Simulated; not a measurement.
# C₅H₂₁N₃Si₃: reading failed and doubtful runs

Aim: try 2 inputs for C₅H₂₁N₃Si₃ as typed, read how each ends, and find what has to change.

Method: the settings change from run to run; program: unnamed code, Gaussian basis.

3 further runs of the same task are left out: 3 that didn't finish.

## 1. The molecule

The structure was relaxed beforehand with PBE-D4/def2-SVP.

SMILES `C[SiH2]N(C)[SiH2]N(C)[SiH2]N(C)C`, 32 atoms, charge 0, spin multiplicity 1.

Atoms are counted from 1 here; the program's logs count them from 0.

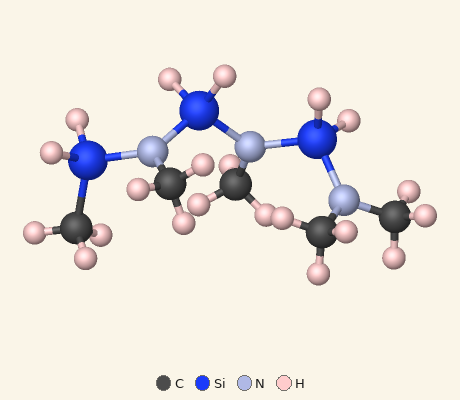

The structure; carbon dark grey, silicon blue, nitrogen light blue, hydrogen pink.

## 2. Input 1

Contents of in.yaml:

```yaml
crystal:
  periodic: [false, false, false]
  atoms:
    - {symbol: C, position_ang: [3.397671, -2.030107, -1.173601]}
    - {symbol: Si, position_ang: [3.659048, -0.448592, -0.172916]}
    - {symbol: N, position_ang: [2.201483, 0.538733, -0.075811]}
    - {symbol: C, position_ang: [1.686931, 1.096241, -1.331245]}
    - {symbol: Si, position_ang: [1.252235, 0.820272, 1.374848]}
    - {symbol: N, position_ang: [-0.332767, 0.061330, 1.268654]}
    - {symbol: C, position_ang: [-0.357789, -1.393487, 1.064810]}
    - {symbol: Si, position_ang: [-1.876909, 0.874315, 1.469823]}
    - {symbol: N, position_ang: [-2.910931, 0.493004, 0.110505]}
    - {symbol: C, position_ang: [-4.328156, 0.224760, 0.237822]}
    - {symbol: C, position_ang: [-2.465000, 0.743388, -1.245841]}
    - {symbol: H, position_ang: [2.643857, -2.687560, -0.694144]}
    - {symbol: H, position_ang: [3.049817, -1.799729, -2.201626]}
    - {symbol: H, position_ang: [4.346882, -2.598758, -1.259536]}
    - {symbol: H, position_ang: [4.076817, -0.781223, 1.231774]}
    - {symbol: H, position_ang: [4.743373, 0.356204, -0.851407]}
    - {symbol: H, position_ang: [2.516841, 1.401235, -2.007932]}
    - {symbol: H, position_ang: [1.043632, 0.381716, -1.896606]}
    - {symbol: H, position_ang: [1.076173, 2.007052, -1.144314]}
    - {symbol: H, position_ang: [0.987432, 2.288006, 1.558842]}
    - {symbol: H, position_ang: [2.067393, 0.251090, 2.503095]}
    - {symbol: H, position_ang: [-0.217162, -1.961938, 2.012841]}
    - {symbol: H, position_ang: [-1.325981, -1.705565, 0.619521]}
    - {symbol: H, position_ang: [0.443022, -1.710153, 0.361079]}
    - {symbol: H, position_ang: [-2.667173, 0.402111, 2.664157]}
    - {symbol: H, position_ang: [-1.522892, 2.330377, 1.636650]}
    - {symbol: H, position_ang: [-4.964691, 1.079684, -0.101065]}
    - {symbol: H, position_ang: [-4.627996, -0.662212, -0.370042]}
    - {symbol: H, position_ang: [-4.589358, 0.012310, 1.294057]}
    - {symbol: H, position_ang: [-2.939861, 1.648854, -1.699436]}
    - {symbol: H, position_ang: [-1.365685, 0.886647, -1.267842]}
    - {symbol: H, position_ang: [-2.700267, -0.118025, -1.915135]}
basis:
  gaussian: {orbitals: def2-mTZVPP}
magnetization: {spin_polarized: true, initial_magnetization: 2}
hamiltonian: {xc: {name: TPSS}}
scf: {lower_state_search: full}
output: {forces: true}
```

On the command line:

```bash
dft run in.yaml --threads 4 --pin off --events-out ev --progress --plain --max-ram 6963MiB
```

The program printed:

```text
Error: YAML parse error: error: line 39 column 19: hamiltonian.xc: no functional is named "TPSS"; the names, which are not case-sensitive, are SVWN5, SPW92, PBE, PBE0, PBEsol, revPBE, revPBE0, RPBE, rPW86-PBE, HSE06, wPBEh, LC-wPBE, HISS, HF, BLYP, B3LYP, B3LYP5, BHLYP, CAM-B3LYP, r2SCAN, r2SCANh, r2SCAN0, r2SCAN50, B97, wB97, wB97X, wB97X-V, B97M-V, wB97M-V, B2PLYP, B2GP-PLYP, PBE0-DH, PBE-QIDH
  --> <input>:39:19
   |
37 |   gaussian: {orbitals: def2-mTZVPP}
38 | magnetization: {spin_polarized: true, initial_magnetization: 2}
39 | hamiltonian: {xc: {name: TPSS}}
   |                   ^ hamiltonian.xc: no functional is named "TPSS"; the names, which are not case-sensitive, are SVWN5, SPW92, PBE, PBE0, PBEsol, revPBE, revPBE0, RPBE, rPW86-PBE, HSE06, wPBEh, LC-wPBE, HISS, HF, BLYP, B3LYP, B3LYP5, BHLYP, CAM-B3LYP, r2SCAN, r2SCANh, r2SCAN0, r2SCAN50, B97, wB97, wB97X, wB97X-V, B97M-V, wB97M-V, B2PLYP, B2GP-PLYP, PBE0-DH, PBE-QIDH
40 | scf: {lower_state_search: full}
41 | output: {forces: true}
   |
```

Wall time 0.05 s (4 threads of Arm Neoverse V1, shared host).

Diagnosis: Refused before any calculation. The method's name isn't one that the program takes here. It also asks for charge 0 and multiplicity 3, another species or state than the molecule above. Fix: name a functional that the program knows, and set charge and spin to those of the species named.

## 3. Input 2

Contents of in.yaml:

```yaml
crystal:
  periodic: [false, false, false]
  atoms:
    - {symbol: C, position_ang: [2.378370, -1.421075, -0.821521]}
    - {symbol: Si, position_ang: [2.561334, -0.314014, -0.103750]}
    - {symbol: N, position_ang: [1.320890, 0.323240, -0.053068]}
    - {symbol: C, position_ang: [1.180852, 0.767368, -0.931871]}
    - {symbol: Si, position_ang: [0.751341, 0.574190, 0.962394]}
    - {symbol: N, position_ang: [-0.199660, 0.042931, 0.888058]}
    - {symbol: C, position_ang: [-0.214673, -0.836092, 0.745367]}
    - {symbol: Si, position_ang: [-1.126146, 0.612021, 1.028876]}
    - {symbol: N, position_ang: [-1.746559, 0.295803, 0.077354]}
    - {symbol: C, position_ang: [-2.596894, 0.134856, 0.166475]}
    - {symbol: C, position_ang: [-1.479000, 0.446033, -0.747504]}
    - {symbol: H, position_ang: [1.850700, -1.612536, -0.416487]}
    - {symbol: H, position_ang: [1.829890, -1.259810, -1.541138]}
    - {symbol: H, position_ang: [3.042817, -1.819131, -0.881675]}
    - {symbol: H, position_ang: [2.853772, -0.546856, 0.862242]}
    - {symbol: H, position_ang: [3.320361, 0.249343, -0.595985]}
    - {symbol: H, position_ang: [1.510105, 0.980864, -1.204759]}
    - {symbol: H, position_ang: [0.730543, 0.267201, -1.137963]}
    - {symbol: H, position_ang: [0.753321, 1.404936, -0.686589]}
    - {symbol: H, position_ang: [0.592459, 1.372804, 1.091189]}
    - {symbol: H, position_ang: [1.240436, 0.150654, 1.752166]}
    - {symbol: H, position_ang: [-0.130297, -1.177163, 1.207705]}
    - {symbol: H, position_ang: [-0.928187, -1.023339, 0.433664]}
    - {symbol: H, position_ang: [0.310115, -1.026092, 0.216647]}
    - {symbol: H, position_ang: [-1.867021, 0.281478, 1.864910]}
    - {symbol: H, position_ang: [-0.913735, 1.631264, 1.145655]}
    - {symbol: H, position_ang: [-2.978814, 0.647810, -0.060639]}
    - {symbol: H, position_ang: [-2.776798, -0.463548, -0.259029]}
    - {symbol: H, position_ang: [-3.212550, 0.008617, 0.776434]}
    - {symbol: H, position_ang: [-1.763917, 1.154198, -1.189605]}
    - {symbol: H, position_ang: [-0.955979, 0.531988, -0.760705]}
    - {symbol: H, position_ang: [-1.890187, -0.070815, -1.149081]}
basis:
  gaussian: {orbitals: def2-SVP}
hamiltonian: {xc: {name: HF}}
correlation: {method: rpa}
```

Launched as before.

The program printed:

```text
Functional definition: HF
  name "HF"
  cite "Fock, Z. Phys. 61, 126 (1930) doi:10.1007/BF01340294"
  parent pbe
  exchange = exact_x
  correlation = 0
2709 factors; integrals over basis functions are off by at most 1.2e-3 eV
mean field evaluation 1: about -33158.3783 eV, gradient 1.5e2 eV
mean field evaluation 2: about -33158.3911 eV, gradient 1.5e2 eV
mean field evaluation 4: about -33195.8217 eV, gradient 1.3e1 eV
mean field evaluation 8: about -33196.1982 eV, gradient 5.2e-2 eV
mean field -33196.19783467 eV, -1219.9377692330 hartree, gradient 6.3e-7 eV, S^2 0.000000; 0 other end points of the search recorded, 0 dependent functions left out
23 core orbitals not correlated: weight in the atoms' cores, before any rotation towards them, 0.998 or more for the frozen orbitals, at most 0.001 for the correlated occupied ones
reference -33196.19783467 eV, -1219.9377692330 hartree; 34, 34 occupied and 214, 214 virtual orbitals, 2709 factors
Total energy: -33247.32374477 eV, -1221.8166117750 hartree
```

Wall time 20 s (4 threads of Arm Neoverse V1, shared host); peak memory 1.3 GiB.

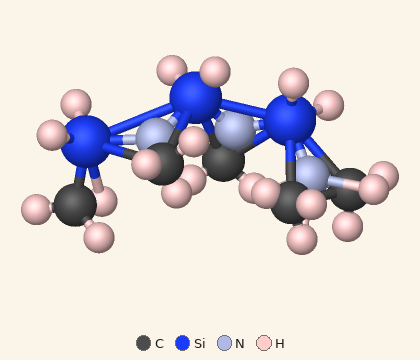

The geometry of this input.

What is wrong: It ended without an error, which proves nothing about the input. The geometry is squeezed well below its size. The shortest distance is 0.48 Å (C4–H17), against 1.11 Å in the relaxed molecule. Its energy is no property of the relaxed molecule. Cure: use the relaxed coordinates.

## 4. Summary

```csv
input,level,ended,cause,time
1,TPSS/def2-mTZVPP,refused,the method's name isn't one that the program takes here,0.05 s
2,RPA/def2-SVP,converged,the geometry is squeezed well below its size,20 s
```

In words: 1 refused, 1 converged. A refusal costs next to no computing time. The dangerous case is the input that converges on a wrong geometry, charge, spin, basis or grid: often only a look at the input shows it.
